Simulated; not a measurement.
# Bands of MoSe₂ along high-symmetry lines, by element

Three layers of MoSe₂, a = 3.288 Å in the plane. Calculated with the PBE functional and spin–orbit coupling (a plane-wave cutoff of 420 eV and 6 × 6 × 1 k-points). The size of the dots shows how much of each state lies on each element, as shares of the weight projected on atoms.

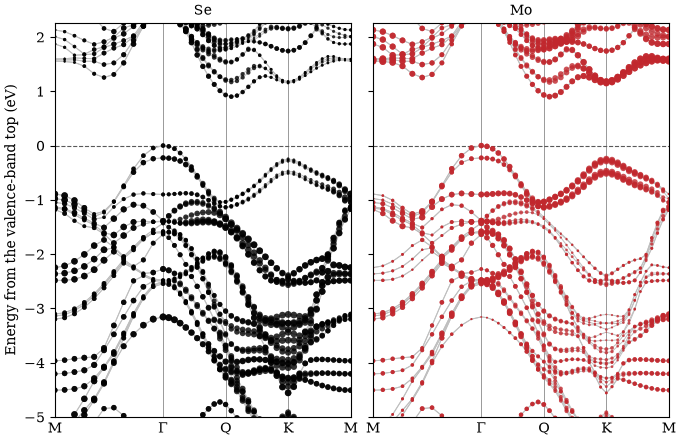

At the valence-band top, at Γ, 59 % of the weight lies on Mo and 41 % on Se. At the conduction-band bottom, between Q and K (about 9 % of the way from Q), 61 % of the weight lies on Mo and 39 % on Se. Along this path the valence-band top lies at Γ and the conduction-band bottom between Q and K (about 9 % of the way from Q). The gap between them is 0.90 eV and indirect; the smallest vertical gap is 1.40 eV, at K. PBE as a rule gives too small a gap, so the measured one is probably larger.

The run (SCF and bands, PBE+D3(BJ), spin-orbit, MoSe2, 9 atoms, k-mesh 6×6×1, cutoff 420 eV) took 5.3 min on 4 threads of Arm Neoverse V2, shared host.
